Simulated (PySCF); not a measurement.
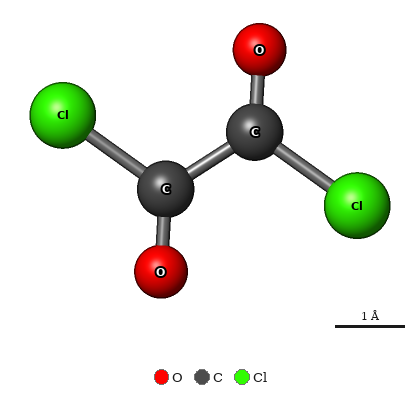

The structure (ball-and-stick view, seen on its broad side).

C$_{2}$Cl$_{2}$O$_{2}$: excited-state calculation

The run: excited-state calculation of C$_{2}$Cl$_{2}$O$_{2}$ (oxalyl chloride). Method and program: TDDFT (M06-2X)/def2-mTZVPP, RKS, sfX2C (PySCF 2.14.0).

The geometry was optimised with B3LYP/TZV.

### The input (input.py)
```python
from pyscf import gto, dft, tdscf

system = gto.Mole()
system.atom = [
    ('O', (-0.806062, 0.003682, -1.587867)),
    ('C', (-0.436853, -0.434950, -0.534328)),
    ('Cl', (-0.756947, -2.174767, -0.018974)),
    ('C', (0.338953, 0.340499, 0.541139)),
    ('O', (0.658600, -0.080191, 1.618035)),
    ('Cl', (0.741299, 2.051400, -0.012109)),
]
system.spin = 0
system.verbose = 4
system.basis = 'def2-mtzvpp'
system.max_memory = 1860
system.build()

mf = dft.RKS(system)
mf.xc = 'm06-2x'
mf = mf.sfx2c1e()
mf = mf.density_fit(auxbasis='cc-pvtz-jkfit')
mf.kernel()

etot = mf.e_tot
print('E(%s) = %.9f' % ('M06-2X', etot))

td = mf.TDDFT()
td.nstates = 4
td.kernel()
td.analyze()
roots = td.e * 27.211386
osc = td.oscillator_strength()
print('state   eV      nm      f')
for i, (w, f) in enumerate(zip(roots, osc), 1):
    print('%3d %9.4f %8.1f %9.5f' % (i, w, 1239.842 / w, f))
```

Hardware: 1 thread of Intel Xeon @ 2.50GHz (Skylake/Cascade Lake), 189 GiB of memory available, shared host.

Command:
```bash
OMP_NUM_THREADS=1 python input.py
```

### The program's output
```
PySCF version 2.14.0

[INPUT] num. atoms = 6
[INPUT] num. electrons = 62
[INPUT] charge = 0
[INPUT] spin (= nelec alpha-beta = 2S) = 0
[INPUT] symmetry False subgroup None
[INPUT] Mole.unit = angstrom
[INPUT] Symbol           X                Y                Z      unit          X                Y                Z       unit  Magmom
[INPUT]  1 O     -0.806062000000   0.003682000000  -1.587867000000 AA   -1.523236419419   0.006957971591  -3.000633752235 Bohr   0.0
[INPUT]  2 C     -0.436853000000  -0.434950000000  -0.534328000000 AA   -0.825532526695  -0.821936377880  -1.009733580687 Bohr   0.0
[INPUT]  3 Cl    -0.756947000000  -2.174767000000  -0.018974000000 AA   -1.430422520811  -4.109714014742  -0.035855663487 Bohr   0.0
[INPUT]  4 C      0.338953000000   0.340499000000   0.541139000000 AA    0.640528339100   0.643449855688   1.022604505321 Bohr   0.0
[INPUT]  5 O      0.658600000000  -0.080191000000   1.618035000000 AA    1.244573625639  -0.151539027655   3.057643009961 Bohr   0.0
[INPUT]  6 Cl     0.741299000000   2.051400000000  -0.012109000000 AA    1.400852086414   3.876584171933  -0.022882693642 Bohr   0.0

nuclear repulsion = 317.817530738927
number of shells = 60
number of NR pGTOs = 248
number of NR cGTOs = 140
basis = def2-mtzvpp
ecp = {}

******** <class 'pyscf.df.df_jk.DFsfX2C1eRKS'> ********
method = DFsfX2C1eRKS
initial guess = minao
damping factor = 0
level_shift factor = 0
DIIS = <class 'pyscf.scf.diis.CDIIS'>
diis_start_cycle = 1
diis_space = 8
diis_damp = 0
SCF conv_tol = 1e-09
SCF conv_tol_grad = None
SCF max_cycles = 50
direct_scf = False
XC library pyscf.dft.libxc version 7.0.0
    S. Lehtola, C. Steigemann, M. J.T. Oliveira, and M. A.L. Marques.,  SoftwareX 7, 1–5 (2018)
XC functionals = m06-2x
    Y. Zhao and D. G. Truhlar.,  Theor. Chem. Acc. 120, 215 (2008)
    Y. Zhao and D. G. Truhlar.,  Theor. Chem. Acc. 120, 215 (2008)
radial grids:
    Treutler-Ahlrichs [JCP 102, 346 (1995); DOI:10.1063/1.469408] (M4) radial grids

becke partition: Becke, JCP 88, 2547 (1988); DOI:10.1063/1.454033
pruning grids: <function nwchem_prune>
grids dens level: 3
symmetrized grids: False
atomic radii adjust function: <function treutler_atomic_radii_adjust>
small_rho_cutoff = 0

******** <class 'pyscf.x2c.sfx2c1e.SpinFreeX2CHelper'> ********
approx = 1e
xuncontract = 1
Set gradient conv threshold to 3.16228e-05
Initial guess from minao.
tot grids = 94160
******** <class 'pyscf.df.df.DF'> ********
auxbasis = cc-pvtz-jkfit
init E= -1150.42406808919
  HOMO = -0.354473030795381  LUMO = -0.139823004882508  gap/eV = 5.84092
cycle= 1 E= -1149.31255665911  delta_E= 1.11  |g|= 1.24  |ddm|= 2.31
  HOMO = -0.360284349038906  LUMO = -0.183196717533554  gap/eV = 4.81880
cycle= 2 E= -1148.4081769514  delta_E= 0.904  |g|= 2.63  |ddm|= 1.94
  HOMO = -0.392107586094499  LUMO = -0.134944429750433  gap/eV = 6.99777
cycle= 3 E= -1149.65161538979  delta_E= -1.24  |g|= 0.138  |ddm|= 1.24
  HOMO = -0.385823336932057  LUMO = -0.103065451822332  gap/eV = 7.69423
cycle= 4 E= -1149.65442279789  delta_E= -0.00281  |g|= 0.105  |ddm|= 0.178
  HOMO = -0.39211622435455  LUMO = -0.11124367301688  gap/eV = 7.64293
cycle= 5 E= -1149.65669468214  delta_E= -0.00227  |g|= 0.0181  |ddm|= 0.0772
  HOMO = -0.391909561449275  LUMO = -0.108995174226692  gap/eV = 7.69849
cycle= 6 E= -1149.65679930353  delta_E= -0.000105  |g|= 0.0042  |ddm|= 0.0198
  HOMO = -0.392509067323593  LUMO = -0.109283880428706  gap/eV = 7.70695
cycle= 7 E= -1149.65680854388  delta_E= -9.24e-06  |g|= 0.00105  |ddm|= 0.00804
  HOMO = -0.392432238031841  LUMO = -0.109132315774296  gap/eV = 7.70898
cycle= 8 E= -1149.65680913021  delta_E= -5.86e-07  |g|= 0.000275  |ddm|= 0.00179
  HOMO = -0.392442835184286  LUMO = -0.109119051442285  gap/eV = 7.70963
cycle= 9 E= -1149.65680916012  delta_E= -2.99e-08  |g|= 0.000276  |ddm|= 0.00053
  HOMO = -0.392446442126182  LUMO = -0.109117798550315  gap/eV = 7.70977
cycle= 10 E= -1149.65680917613  delta_E= -1.6e-08  |g|= 4.43e-05  |ddm|= 0.000209
  HOMO = -0.392447541089626  LUMO = -0.109119691306248  gap/eV = 7.70974
cycle= 11 E= -1149.65680917717  delta_E= -1.05e-09  |g|= 9.4e-06  |ddm|= 9.19e-05
  HOMO = -0.392446939597653  LUMO = -0.109119235784924  gap/eV = 7.70974
cycle= 12 E= -1149.6568091772  delta_E= -2.64e-11  |g|= 1.69e-06  |ddm|= 1.15e-05
  HOMO = -0.392446839287436  LUMO = -0.109118975465968  gap/eV = 7.70974
```

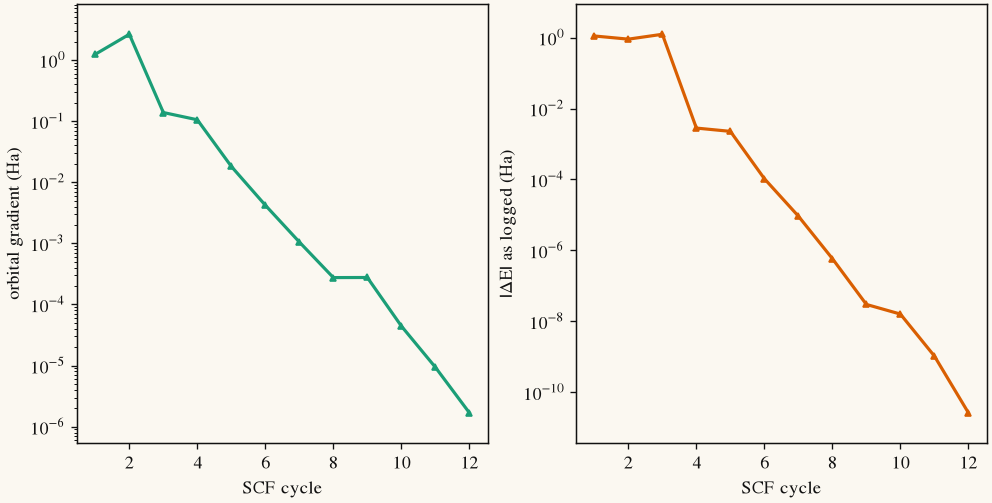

Convergence of the self-consistent field: orbital gradient and size of the energy change against the SCF cycle. The residual comes down, with one marked jump up, by a factor of about 2, at step 2.

```
Extra cycle  E= -1149.6568091772  delta_E= -2.27e-12  |g|= 1.55e-06  |ddm|= 3.71e-06
converged SCF energy = -1149.6568091772
E(M06-2X) = -1149.656809177

******** <class 'pyscf.tdscf.rks.TDDFT'> for <class 'pyscf.df.df_jk.DFsfX2C1eRKS'> ********
nstates = 4 singlet
deg_eia_thresh = 1.000e-03
wfnsym = None
conv_tol = 1e-05
eigh lindep = 1e-12
eigh level_shift = 0
eigh max_cycle = 100

Excitation energies (eV)
[3.35198168 4.56942534 5.01162435 5.47689132]

** Singlet excitation energies and oscillator strengths **
      26 -> 34       -0.14248
      30 -> 32        0.18742
      31 -> 32       -0.65742
      26 -> 32        0.60177
      27 -> 32       -0.23452
      31 -> 34        0.25435
      29 -> 32       -0.10296
      30 -> 32       -0.66465
      31 -> 32       -0.19462
      26 -> 32       -0.23458
      27 -> 32       -0.64551
      28 -> 32       -0.11680
      30 -> 34        0.10644

** Transition electric dipole moments (AU) **
state          X           Y           Z        Dip. S.      Osc.
  1         0.0282     -0.0102     -0.0131      0.0011      0.0001
  2         0.0052      0.0115      0.0025      0.0002      0.0000
  3        -0.0415      0.0147      0.0193      0.0023      0.0003
  4         0.0055     -0.0168      0.0246      0.0009      0.0001

** Transition velocity dipole moments (imaginary part, AU) **
state          X           Y           Z        Dip. S.      Osc.
  1         0.0038     -0.0014     -0.0018      0.0000      0.0001
  2         0.0009      0.0021      0.0004      0.0000      0.0000
  3        -0.0058      0.0021      0.0027      0.0000      0.0002
  4         0.0013     -0.0034      0.0054      0.0000      0.0001

** Transition magnetic dipole moments (imaginary part, AU) **
state          X           Y           Z
  1        -0.0159      0.0058      0.0082
  2         0.5584     -0.2287      1.3718
  3         0.0306     -0.0107     -0.0156
  4        -0.0241      0.4713     -0.4098
state   eV      nm      f
  1    3.3520    369.9   0.00009
  2    4.5694    271.3   0.00002
  3    5.0116    247.4   0.00028
  4    5.4769    226.4   0.00012
```

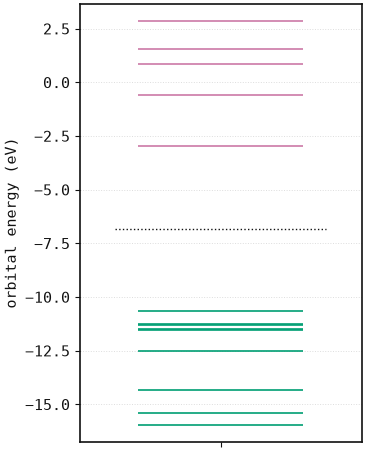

Orbital energies near the frontier; the dotted line parts filled from empty levels, and levels within 0.02 eV of each other stand side by side. Highest filled −10.68 eV, lowest empty −2.97 eV, 7.71 eV apart.

### Key numbers

- outcome: converged
- total energy: −1149.656809 hartree
- basis functions: 140
- HOMO: −10.68 eV
- LUMO: −2.97 eV
- dipole moment: 0.03 D
- lowest excitation: 3.35 eV
- wall time: 29 min
- peak memory: 1.1 GiB
